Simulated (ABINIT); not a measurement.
# NiTeSe: hubbard response calculation (part 1 of 4)

The run: hubbard response calculation of NiTeSe (P3m1, 3 atoms in the cell). Method and program: Kohn-Sham DFT of a periodic cell, LDA, DFT+U, JTH PAW LDA v2.0, spin-polarised (ABINIT 10.8.3).

The structure derives from a Materials Project entry.

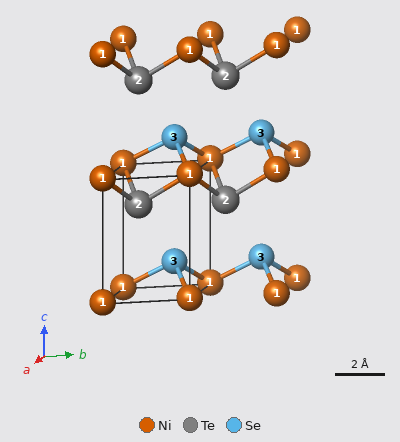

Fig. 1: The input geometry (ball-and-stick view of the cell of the calculation, repeated 1 × 2 × 2, seen slightly off an axis; atoms are numbered from 1 in the order of the input). An atom can appear more than once, as a periodic image. Near neighbours in the periodic cell (some may lie outside the picture): Ni has 3 Se at 2.44 Å and 3 Te at 2.54 Å; Te has 3 Ni at 2.54 Å; Se has 3 Ni at 2.44 Å.

### Input
```
# Datasets
ndtset 3

# Pseudopotentials
pp_dirpath "./"
pseudos "Ni.LDA_PW-JTH.xml, Te.LDA_PW-JTH.xml, Se.LDA_PW-JTH.xml"

# Structure
acell 3*1.0 Angstrom
rprim
     3.7194180861     0.0000000000     0.0000000000
    -1.8597090431     3.2211105499     0.0000000000
     0.0000000000     0.0000000000     5.1567735700
ntypat 3
znucl 28 52 34
natom 3
typat 1 2 3
xred
            0.0            0.0   0.0128676500
            2/3            1/3   0.7493096600
            1/3            2/3   0.2378226800

# Plane-wave basis
ecut 41.0
pawecutdg 63.0

# k points
kptopt 2
ngkpt 4 4 2
nshiftk 1
shiftk 0.0 0.0 0.0

# Exchange and correlation
ixc 7

# Bands and occupations
nband 20
occopt 3
tsmear 0.00183747

# Spin
nsppol 2
spinat
     0.0000000000     0.0000000000     1.0000000000
     0.0000000000     0.0000000000     0.0000000000
     0.0000000000     0.0000000000     0.0000000000
nsym 1

# DFT+U
usepawu 1
lpawu 2 -1 -1
upawu 0.0 0.0 0.0 eV
jpawu 0.0 0.0 0.0 eV
dmatpuopt 3

# SCF cycle
nstep 120
tolvrs 1.0e-9

# Output
prteig 0
prtebands 0
prtden 0
prtwf 0

# Linear response
irdwfk 1
macro_uj 1
pawujat 1
pawujv1 -0.1 eV
pawujv2 0.05 eV
pawujv3 0.1 eV
```

### File gs.abi
```
# Pseudopotentials
pp_dirpath "./"
pseudos "Ni.LDA_PW-JTH.xml, Te.LDA_PW-JTH.xml, Se.LDA_PW-JTH.xml"

# Structure
acell 3*1.0 Angstrom
rprim
     3.7194180861     0.0000000000     0.0000000000
    -1.8597090431     3.2211105499     0.0000000000
     0.0000000000     0.0000000000     5.1567735700
ntypat 3
znucl 28 52 34
natom 3
typat 1 2 3
xred
            0.0            0.0   0.0128676500
            2/3            1/3   0.7493096600
            1/3            2/3   0.2378226800

# Plane-wave basis
ecut 41.0
pawecutdg 63.0

# k points
kptopt 2
ngkpt 4 4 2
nshiftk 1
shiftk 0.0 0.0 0.0

# Exchange and correlation
ixc 7

# Bands and occupations
nband 20
occopt 3
tsmear 0.00183747

# Spin
nsppol 2
spinat
     0.0000000000     0.0000000000     1.0000000000
     0.0000000000     0.0000000000     0.0000000000
     0.0000000000     0.0000000000     0.0000000000
nsym 1

# DFT+U
usepawu 1
lpawu 2 -1 -1
upawu 0.0 0.0 0.0 eV
jpawu 0.0 0.0 0.0 eV
dmatpuopt 3

# SCF cycle
nstep 120
tolvrs 1.0e-9

# Output
prteig 0
prtebands 0
prtden 0
```

Run on 1 thread of Intel Xeon (Granite Rapids), 64 GiB of memory available, shared host.

Command:
```bash
abinit gs.abi > log 2>&1
ln -s gso_WFK runi_DS1_WFK
ln -s gso_WFK runi_DS2_WFK
ln -s gso_WFK runi_DS3_WFK
abinit run.abi > log 2>&1
lruj runo_DS1_LRUJ.nc runo_DS2_LRUJ.nc runo_DS3_LRUJ.nc > lruj.log 2>&1
```

### The program's output
```
.Version 10.8.3 of ABINIT
 DATASET    1 : space group P1 (#  1); Bravais aP (primitive triclinic)
================================================================================
 Values of the parameters that define the memory need for DATASET  1.
     intxc =       0    ionmov =       0      iscf =      17    lmnmax =      18
     lnmax =       6     mgfft =      60  mpssoang =       3    mqgrid =    3482
     natom =       3  nloc_mem =       2    nspden =       2   nspinor =       1
    nsppol =       2      nsym =       1    n1xccc =       1    ntypat =       3
    occopt =       3   xclevel =       1
       mpw =        5250          nfft =      121500          nkpt =          20
 PAW method is used; the additional fine FFT grid is defined by:
   mgfftf=        72    nfftf =    209952
================================================================================
================================================================================

 DATASET    2 : space group P1 (#  1); Bravais aP (primitive triclinic)
================================================================================
 Values of the parameters that define the memory need for DATASET  2.
     intxc =       0    ionmov =       0      iscf =      17    lmnmax =      18
     lnmax =       6     mgfft =      60  mpssoang =       3    mqgrid =    3482
     natom =       3  nloc_mem =       2    nspden =       2   nspinor =       1
    nsppol =       2      nsym =       1    n1xccc =       1    ntypat =       3
    occopt =       3   xclevel =       1
       mpw =        5250          nfft =      121500          nkpt =          20
 PAW method is used; the additional fine FFT grid is defined by:
   mgfftf=        72    nfftf =    209952
================================================================================
================================================================================

 DATASET    3 : space group P1 (#  1); Bravais aP (primitive triclinic)
================================================================================
 Values of the parameters that define the memory need for DATASET  3.
     intxc =       0    ionmov =       0      iscf =      17    lmnmax =      18
     lnmax =       6     mgfft =      60  mpssoang =       3    mqgrid =    3482
     natom =       3  nloc_mem =       2    nspden =       2   nspinor =       1
    nsppol =       2      nsym =       1    n1xccc =       1    ntypat =       3
    occopt =       3   xclevel =       1
       mpw =        5250          nfft =      121500          nkpt =          20
 PAW method is used; the additional fine FFT grid is defined by:
   mgfftf=        72    nfftf =    209952
================================================================================
================================================================================

--------------------------------------------------------------------------------
------------- Echo of variables that govern the present computation ------------
--------------------------------------------------------------------------------
 -outvars: echo values of preprocessed input variables --------
            acell      1.8897261259E+00  1.8897261259E+00  1.8897261259E+00 Bohr
              amu      5.86900000E+01  1.27600000E+02  7.89600000E+01
         atvshift1      -0.00367   -0.00367   -0.00367   -0.00367   -0.00367
                        -0.00367   -0.00367   -0.00367   -0.00367   -0.00367
                         0.00000    0.00000    0.00000    0.00000    0.00000
                         0.00000    0.00000    0.00000    0.00000    0.00000
                         0.00000    0.00000    0.00000    0.00000    0.00000
                         0.00000    0.00000    0.00000    0.00000    0.00000
         atvshift2       0.00184    0.00184    0.00184    0.00184    0.00184
                         0.00184    0.00184    0.00184    0.00184    0.00184
                         0.00000    0.00000    0.00000    0.00000    0.00000
                         0.00000    0.00000    0.00000    0.00000    0.00000
                         0.00000    0.00000    0.00000    0.00000    0.00000
                         0.00000    0.00000    0.00000    0.00000    0.00000
         atvshift3       0.00367    0.00367    0.00367    0.00367    0.00367
                         0.00367    0.00367    0.00367    0.00367    0.00367
                         0.00000    0.00000    0.00000    0.00000    0.00000
                         0.00000    0.00000    0.00000    0.00000    0.00000
                         0.00000    0.00000    0.00000    0.00000    0.00000
                         0.00000    0.00000    0.00000    0.00000    0.00000
           diemix      4.50000000E-01
        dmatpuopt           3
             ecut      4.10000000E+01 Hartree
           irdwfk           1
              ixc           7
           jdtset        1    2    3
           kptopt           2
         kptrlatt        4    0    0      0    4    0      0    0    2
          kptrlen      1.94897795E+01
            lpawu           2      -1      -1
         macro_uj        1
            natom           3
            nband          20
        natvshift        5
           ndtset           3
            ngfft          45      45      60
          ngfftdg          54      54      72
             nkpt          20
           nspden           2
           nsppol           2
            nstep         120
             nsym           1
           ntypat           3
           occopt           3
        pawecutdg      6.30000000E+01 Hartree
           pawujv1    -3.6749322176E-03 Hartree
           pawujv2     1.8374661088E-03 Hartree
           pawujv3     3.6749322176E-03 Hartree
           prtden           0
        prtebands           0
           prteig           0
            prtwf           0
            rprim      3.7194180861E+00  0.0000000000E+00  0.0000000000E+00
                      -1.8597090431E+00  3.2211105499E+00  0.0000000000E+00
                       0.0000000000E+00  0.0000000000E+00  5.1567735700E+00
          spgroup           1
           spinat      0.0000000000E+00  0.0000000000E+00  1.0000000000E+00
                       0.0000000000E+00  0.0000000000E+00  0.0000000000E+00
                       0.0000000000E+00  0.0000000000E+00  0.0000000000E+00
           tolvrs      1.00000000E-09
           tsmear      1.83747000E-03 Hartree
            typat      1  2  3
          usepawu           1
           useylm           1
           xangst      0.0000000000E+00  0.0000000000E+00  6.6355557428E-02
                       1.8597090430E+00  1.0737035166E+00  3.8640202504E+00
                      -3.3333569942E-11  2.1474070333E+00  1.2263977106E+00
            xcart      0.0000000000E+00  0.0000000000E+00  1.2539383047E-01
                       3.5143407652E+00  2.0290055869E+00  7.3019400183E+00
                      -6.2991317990E-11  4.0580111737E+00  2.3175557944E+00
             xred      0.0000000000E+00  0.0000000000E+00  1.2867650000E-02
                       6.6666666667E-01  3.3333333333E-01  7.4930966000E-01
                       3.3333333333E-01  6.6666666667E-01  2.3782268000E-01
            znucl       28.00000   52.00000   34.00000

================================================================================

 chkinp: Checking input parameters for consistency, jdtset=   1.

 chkinp: Checking input parameters for consistency, jdtset=   2.

 chkinp: Checking input parameters for consistency, jdtset=   3.

================================================================================
== DATASET  1 ==================================================================

--- !DatasetInfo
iteration_state: {dtset: 1, }
dimensions: {natom: 3, nkpt: 20, mband: 20, nsppol: 2, nspinor: 1, nspden: 2, mpw: 5250, }
cutoff_energies: {ecut:  41.0, pawecutdg:  63.0, }
electrons: {nelect:   3.00000000E+01, charge:   0.00000000E+00, occopt:   3.00000000E+00, tsmear:   1.83747000E-03, }
meta: {optdriver: 0, ionmov: 0, optcell: 0, iscf: 17, paral_kgb: 0, }
...

 Exchange-correlation functional for the present dataset will be:
  LDA: Perdew-Wang 92 LSD fit to Ceperley-Alder data - ixc=7
  J.P.Perdew and Y.Wang, PRB 45, 13244 (1992)

 Real(R)+Recip(G) space primitive vectors, cartesian coordinates (Bohr,Bohr^-1):
 R(1)=  7.0286815  0.0000000  0.0000000  G(1)=  0.1422742  0.0821420  0.0000000
 R(2)= -3.5143408  6.0870168  0.0000000  G(2)=  0.0000000  0.1642841  0.0000000
 R(3)=  0.0000000  0.0000000  9.7448897  G(3)=  0.0000000  0.0000000  0.1026179
 Unit cell volume ucvol=  4.1692246E+02 bohr^3
 Angles (23,13,12)=  9.00000000E+01  9.00000000E+01  1.20000000E+02 degrees

 Coarse grid specifications (used for wave-functions):

 getcut: wavevector=  0.0000  0.0000  0.0000  ngfft=  45  45  60
         ecut(hartree)=     41.000   => boxcut(ratio)=   2.13608

 Fine grid specifications (used for densities):

 getcut: wavevector=  0.0000  0.0000  0.0000  ngfft=  54  54  72
         ecut(hartree)=     63.000   => boxcut(ratio)=   2.06786

--- Pseudopotential description ------------------------------------------------
- pspini: atom type   1  psp file is ./Ni.LDA_PW-JTH.xml
 Pseudopotential format is: paw10
 basis_size (lnmax)=  6 (lmn_size= 18), orbitals=   0   0   1   1   2   2
 Spheres core radius: rc_sph= 1.81432190
 Shapefunction is SIN type: shapef(r)=[sin(pi*r/rshp)/(pi*r/rshp)]**2
 Radius for shape functions =  1.60094920
 Compensation charge density is not taken into account in XC energy/potential

- pspini: atom type   2  psp file is ./Te.LDA_PW-JTH.xml
 Pseudopotential format is: paw10
 basis_size (lnmax)=  4 (lmn_size=  8), orbitals=   0   0   1   1
 Spheres core radius: rc_sph= 2.31107438
 Shapefunction is SIN type: shapef(r)=[sin(pi*r/rshp)/(pi*r/rshp)]**2
 Radius for shape functions =  2.10488624
 Compensation charge density is not taken into account in XC energy/potential

- pspini: atom type   3  psp file is ./Se.LDA_PW-JTH.xml
 Pseudopotential format is: paw10
 basis_size (lnmax)=  4 (lmn_size=  8), orbitals=   0   0   1   1
 Spheres core radius: rc_sph= 2.21132333
 Shapefunction is BESSEL type: shapef(r,l)=aa(1,l)*jl(q(1,l)*r)+aa(2,l)*jl(q(2,l)*r)
 Radius for shape functions =  2.00656599
 Compensation charge density is not taken into account in XC energy/potential

   4.84681087E+03                                ecore*ucvol(ha*bohr**3)
--------------------------------------------------------------------------------

-inwffil : will read wavefunctions from disk file runi_DS1_WFK

 ******************************************
 DFT+U Method used: FLL
 ******************************************

================================================================================

--- !BeginCycle
iteration_state: {dtset: 1, }
solver: {iscf: 17, nstep: 120, nline: 4, wfoptalg: 10, }
tolerances: {tolvrs: 1.00E-09, }
...

     iter   Etot(hartree)      deltaE(h)  residm     nres2   difmagsph maxmagsph
 ETOT  1  -189.16387665657    -1.892E+02 3.668E-05 1.583E-01 2.445E-06 2.445E-06
 ETOT  2  -189.16431239792    -4.357E-04 2.091E-05 1.088E+00 1.977E-07 2.247E-06
 ETOT  3  -189.16378450156     5.279E-04 5.910E-05 2.593E-04 5.422E-07 2.789E-06
 ETOT  4  -189.16380303290    -1.853E-05 1.391E-05 4.485E-04 8.247E-07 1.965E-06
 ETOT  5  -189.16380250916     5.237E-07 6.308E-06 8.593E-05 3.222E-07 1.642E-06
 ETOT  6  -189.16380241981     8.935E-08 6.542E-06 2.537E-05 2.673E-07 1.375E-06
 ETOT  7  -189.16380238606     3.374E-08 3.258E-06 2.058E-06 3.206E-07 1.055E-06
 ETOT  8  -189.16380238382     2.238E-09 3.336E-06 1.332E-07 2.318E-07 8.227E-07
 ETOT  9  -189.16380238375     7.068E-11 1.713E-06 4.021E-08 1.508E-07 6.718E-07
 ETOT 10  -189.16380238369     6.648E-11 1.753E-06 1.448E-09 1.631E-07 5.088E-07
 ETOT 11  -189.16380238369     1.933E-12 8.976E-07 3.082E-10 9.733E-08 4.114E-07

 At SCF step   11       nres2   =  3.08E-10 < tolvrs=  1.00E-09 =>converged.

 Cartesian components of stress tensor (hartree/bohr^3)
  sigma(1 1)=  1.68777813E-04  sigma(3 2)= -1.25721573E-12
  sigma(2 2)=  1.68777811E-04  sigma(3 1)= -2.07475697E-13
  sigma(3 3)=  8.94403746E-05  sigma(2 1)= -3.56488986E-13

--- !ResultsGS
iteration_state: {dtset: 1, }
comment   : Summary of ground state results
lattice_vectors:
- [  7.0286815,   0.0000000,   0.0000000, ]
- [ -3.5143408,   6.0870168,   0.0000000, ]
- [  0.0000000,   0.0000000,   9.7448897, ]
lattice_lengths: [   7.02868,    7.02868,    9.74489, ]
lattice_angles: [ 90.000,  90.000, 120.000, ] # degrees, (23, 13, 12)
lattice_volume:   4.1692246E+02
convergence: {deltae:  1.933E-12, res2:  3.082E-10, residm:  8.976E-07, diffor: null, }
etotal    :  -1.89163802E+02
entropy   :   0.00000000E+00
fermie    :  -4.89389716E-02
cartesian_stress_tensor: # hartree/bohr^3
- [  1.68777813E-04,  -3.56488986E-13,  -2.07475697E-13, ]
- [ -3.56488986E-13,   1.68777811E-04,  -1.25721573E-12, ]
- [ -2.07475697E-13,  -1.25721573E-12,   8.94403746E-05, ]
pressure_GPa:  -4.1876E+00
xred      :
- [  0.0000E+00,   0.0000E+00,   1.2868E-02, Ni]
- [  6.6667E-01,   3.3333E-01,   7.4931E-01, Te]
- [  3.3333E-01,   6.6667E-01,   2.3782E-01, Se]
cartesian_forces: # hartree/bohr
- [ -1.02414078E-09,   1.08655908E-10,   3.71577808E-03, ]
- [  1.91865391E-09,   6.24550143E-10,  -1.13043476E-04, ]
- [ -8.94513136E-10,  -7.33206051E-10,  -3.60273460E-03, ]
force_length_stats: {min:   1.13043477E-04, max:   3.71577808E-03, mean:   2.47718539E-03, }
...

 Integrated electronic and magnetization densities in atomic spheres:
 ------------------------------------------------------------------------------------------------------------
 Radius=ratsph(iatom), smearing ratsm=  0.0000. Diff(up-dn)=approximate z local magnetic moment.
    Atom    Radius    up_density   dn_density  Total(up+dn)  Diff(up-dn)
    1 Ni   1.81432     7.933256     7.933257     15.866513    -0.000000
    2 Te   2.31107     1.554512     1.554512      3.109024    -0.000000
    3 Se   2.21132     1.945392     1.945392      3.890784     0.000000
```

Timing: the ABINIT run behind this (3 atoms in its input) took 7.4 min on one thread of Intel Xeon 6975P-C (Granite Rapids). The machine was shared with other jobs, which can slow a run.
